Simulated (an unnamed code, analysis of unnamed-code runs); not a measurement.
# A hop of S in SrAl2S4 (Cccm), charge 0, part 5 of 5

Wanted: path and barrier of a jump of S in SrAl2S4 (Cccm) at charge 0. The case: V_S hop (3.4 Å), in a cell of 56 host atoms with 1 S taken out.

unnamed code; plane-wave PAW DFT, PBEsol; nudged elastic band between two relaxed defect structures.

So far, barrier forward (eV): step 4 (nudged elastic band, charge 0, PBEsol) 2.89; step 6 (barrier from single points, PBEsol, denser k-mesh) 2.91.

### 10. Single point at the top of the path, PBEsol

A single point at the top of the band gives the levels near the gap and the populations there.

This step: plane-wave PAW DFT, PBEsol; single point of a defect supercell on a structure of the PBEsol path.

Contents of q0.top.probe/input.yaml:

```yaml
crystal:
  lattice:
    - [0.0, 10.36681709, 10.41477452]
    - [5.91708563, 0.0, 10.41477452]
    - [5.91708563, 10.36681709, 0.0]
  atoms:
    - { symbol: Sr, position: [0.36834999, 0.88279386, 0.13469955] }
    - { symbol: Sr, position: [0.36217558, 0.88992566, 0.62054537] }
[... 1 atom line left out ...]
    - { symbol: Sr, position: [0.86324262, 0.36813029, 0.62601579] }
[... 1 atom line left out ...]
    - { symbol: Sr, position: [0.15954396, 0.62065236, 0.86592704] }
[... 5 atom lines left out ...]
    - { symbol: Al, position: [0.59445649, 0.29871758, 0.6436917] }
[... 1 atom line left out ...]
    - { symbol: Al, position: [0.3935777, 0.70945836, 0.86433187] }
[... 10 atom lines left out ...]
    - { symbol: S, position: [0.32069429, 0.69376184, 0.09262686] }
    - { symbol: S, position: [0.32400459, 0.68424682, 0.58422069] }
[... 1 atom line left out ...]
    - { symbol: S, position: [0.82338532, 0.1529005, 0.59619367] }
[... 1 atom line left out ...]
    - { symbol: S, position: [0.16592172, 0.85916745, 0.91109185] }
    - { symbol: S, position: [0.67605564, 0.30703803, 0.40996458] }
    - { symbol: S, position: [0.674548, 0.31925026, 0.91090115] }
[... 15 atom lines left out ...]
    - { symbol: S, position: [0.48502749, 0.51216728, 0.74886179] }
[... 6 atom lines left out ...]
    - { symbol: S, position: [0.92382118, 0.91040552, 0.84115466] }
basis:
  ecutwfc: 420
  xc_grid: 2
hamiltonian:
  xc: pbesol
kpoints:
  mp_grid: { grid: [1, 1, 1], shift: [0.25, 0.25, 0.25] }
scf:
  occupations: { method: fixed }
  max_iter: 120
output:
  forces: true
  eigenvalues: true
  eigenstates: { localisation: true }
  populations: true
  write_density: true
  write_potential: true
  volumetric_format: npy
  elf: true
checkpoint:
  write: "../q0.top.probe.run"
  compress: false
  write_wavefunctions: false
  write_every: 100000
```

The run is started by

```console
$ dft run input.yaml --threads 4 --pin off --max-ram 7536MiB --backend cpu --events-out ev --progress --plain --runs-dir out
```

Numbers of over 12 decimals in the logs are rounded to 6 here.

Log:

```text
[...]
Crystal: 55 atoms, lattice volume = 1277.713 Å³
Basis set: ecut = 420 eV, 24919 PW (Γ), exchange–correlation on 200×162×160 points (8 copies of the dense FFT grid, shifted against one another)
Bands: 212, of which v1, the nominal top of the filled ones, is band 157 counted from 1 (156 counted from 0)
Symmetry: 1 space group operations
[...]
k-points: 1
[...]
SCF iter   1: F=—  HF=-63838.665748 eV  |F-HF|=—  |Δ(HF+E_count)|=         —  Δρ=4.90e-3  dr2=8.85e-1  ethr=1.77e-3  ⟨swp⟩=6.0  Hψ=814  notcnv=0  defer=53
[...]
SCF iter   9: F=-63838.402997 eV  HF=-63838.402997 eV  |F-HF|=2.43e-8  |Δ(HF+E_count)|=   2.67e-7  Δρ=1.04e-6  dr2=3.04e-8  ethr=3.18e-11  ⟨swp⟩=28.0  Hψ=2451  notcnv=0
SCF 1 converged in 9 iterations: F = -63838.402997 eV  dr2 = 3.04e-8
[...]
SCF converged after 9 iterations
Free energy (F): -63838.402997 eV
[...]
atom  26  S     -0.00548268    -0.00532820    -0.00176560
  [... 1 atom left out ...]
  atom  28  S      0.00575272    -0.00035588    -0.00371007
  [... 1 atom left out ...]
  atom  30  S      0.00316293     0.00704240    -0.00309554
  atom  31  S      0.00678678     0.00406527    -0.00286709
  atom  32  S     -0.00541806    -0.00337495    -0.00005740
  [... 15 atoms left out ...]
  atom  48  S      0.00198022     0.01303905     0.00105040
  [... 7 atoms left out ...]
  max |Σ_I F_I| component: 2.35e-5 eV/Å
--- Band table (eV) ---
[...]
--- Löwdin populations: 55 sites ---
  site symbol       q [e]
     0     Sr      8.3152
     1     Sr      8.2988
  [... 3 atoms left out ...]
     5     Sr      8.3227
  [... 5 atoms left out ...]
    11     Al      2.8799
  [... 1 atom left out ...]
    13     Al      2.8213
  [... 10 atoms left out ...]
    24      S      6.5610
    25      S      6.5838
  [... 1 atom left out ...]
    27      S      6.5879
  [... 1 atom left out ...]
    29      S      6.5861
    30      S      6.5689
    31      S      6.5770
  [... 15 atoms left out ...]
    47      S      6.4689
  [... 7 atoms left out ...]
  spilling = 0.012690 (of n_electrons = 314.000000)
[key lines of the parts left out:]
Fermi energy:    6.399923 eV
```

It took 24 s on 4 threads of Arm Neoverse V1, shared host; peak memory 1.8 GiB; 93 s of CPU time.

This step gave:

```
free energy : -63838.4030 eV
```

States next to the filling edge at the first k-point, on the run's own zero (eigenstates.tsv). The participation number counts the atoms that a state is spread over, of 55; bands count from 0.

| spin | band | energy (eV) | occupation | participation | largest share on | share |
| --- | --- | --- | --- | --- | --- | --- |
| both | 151 | 4.060 | 2.00 | 31.5 | S28 | 0.07 |
| both | 152 | 4.077 | 2.00 | 30.0 | S35 | 0.06 |
| both | 153 | 4.159 | 2.00 | 22.7 | S44 | 0.07 |
| both | 154 | 4.339 | 2.00 | 5.9 | S48 | 0.36 |
| both | 155 | 4.771 | 2.00 | 4.4 | S48 | 0.45 |
| both | 156 | 6.400 | 2.00 | 8.5 | Al12 | 0.24 |
| both | 157 | 7.406 | 0.00 | 12.6 | Al14 | 0.16 |
| both | 158 | 8.085 | 0.00 | 34.9 | Al12 | 0.06 |
| both | 159 | 8.254 | 0.00 | 32.0 | Sr4 | 0.08 |
| both | 160 | 8.313 | 0.00 | 46.6 | Sr5 | 0.04 |
| both | 161 | 8.363 | 0.00 | 43.5 | Sr2 | 0.04 |

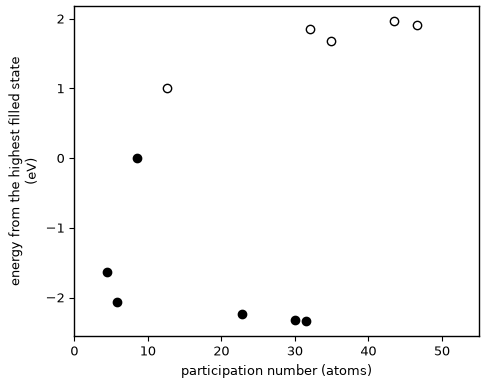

States next to the filling edge at the first k-point: energy against spread. Filled marks are occupied, open marks empty.

Under PBEsol at one point at (¼, ¼, ¼), the highest filled state is spread over 8 of 55 atoms, and the lowest empty one, 1.01 eV above it, is spread over 13 of 55 atoms.

Löwdin populations of the atoms near the centre, and their excess over far atoms of the same element, which can also hold differences between inequivalent host sites (the log counts sites from 0):

| atom | distance from the centre (Å) | electrons | excess |
| --- | --- | --- | --- |
| S48 | 0.19 | 6.469 | -0.099 |
| Al12 | 2.15 | 2.880 | 0.420 |
| Al14 | 2.19 | 2.821 | 0.361 |
| S28 | 3.46 | 6.588 | 0.020 |
| S32 | 3.48 | 6.577 | 0.009 |
| S26 | 3.55 | 6.584 | 0.016 |
| Sr6 | 3.57 | 8.323 | 0.006 |
| S30 | 3.57 | 6.586 | 0.018 |

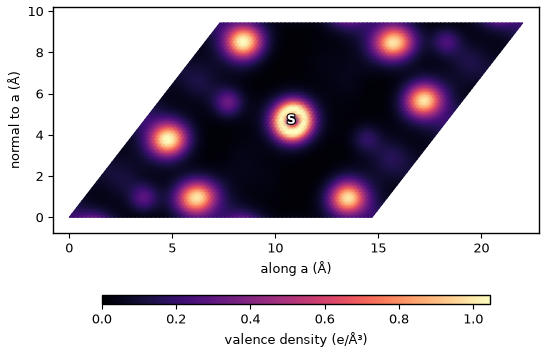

Valence density in the ac plane at fractional y = 0.501, through the centre, with atoms of S within 0.45 Å of it. It is the smooth field of the valence electrons, not physical close to the nuclei.

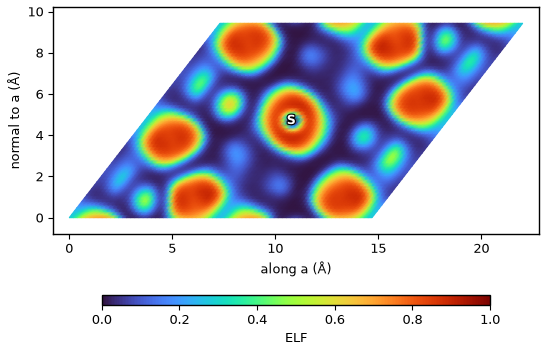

ELF in the ac plane at fractional y = 0.501, through the centre, with atoms of S within 0.45 Å of it. It is the smooth field of the valence electrons, not physical close to the nuclei.

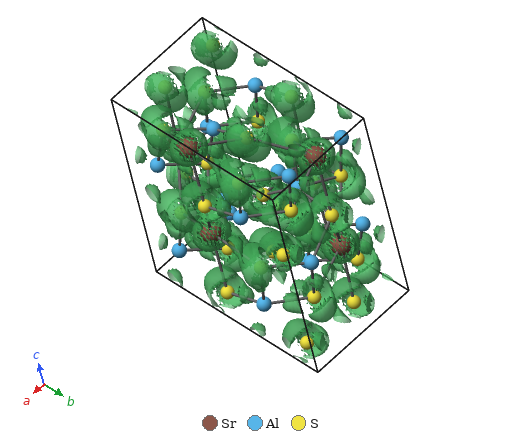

Surface of ELF = 0.85. Bonds to atoms that aren't drawn are left out.

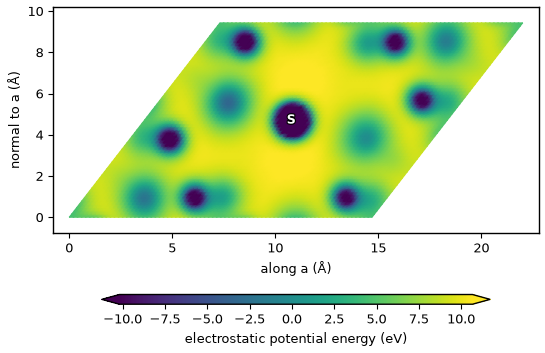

Electrostatic potential energy in the ac plane at fractional y = 0.501, through the centre, with atoms of S within 0.45 Å of it. With pseudopotentials it is smooth inside the atoms' cores, unlike the true potential.

The distance between the highest filled and the lowest empty level goes from 2.60 eV at the start to 1.01 eV at the top.

### 11. What came out

```json
{"barrier forward": "2.89 eV", "barrier backward": "2.89 eV", "end less start": "0.00 eV", "hop length": "3.67 Å", "band iterations, as the log counts them": "15", "barrier from single points, PBEsol, denser k-mesh": "2.91 eV"}
```

The top of the band lies 2.89 eV above the start and 2.89 eV above the end, which are alike in energy and neighbours. With an assumed prefactor of 1e13 per second it gives one hop a second along this one path at about 1120 K; whether such hops link up through the crystal wasn't checked. At the top S48 stands 2.17 Å from its nearest Al, 0.14 Å closer than at the start. The order of the top as a saddle was not checked for all atoms, so a bent path could be lower. Keep in mind: one k-point off the zone centre stands for the whole zone.

[Logs are printed without paths, hosts, clocks, repeated set-up lines and the standing remarks that a program may print on its own settings, such as how far it seeks lower states.]

[Hosts, paths, dates, database ids (printed as entryN), source tags and the programs' standing remarks are cut or masked in the printed files.]
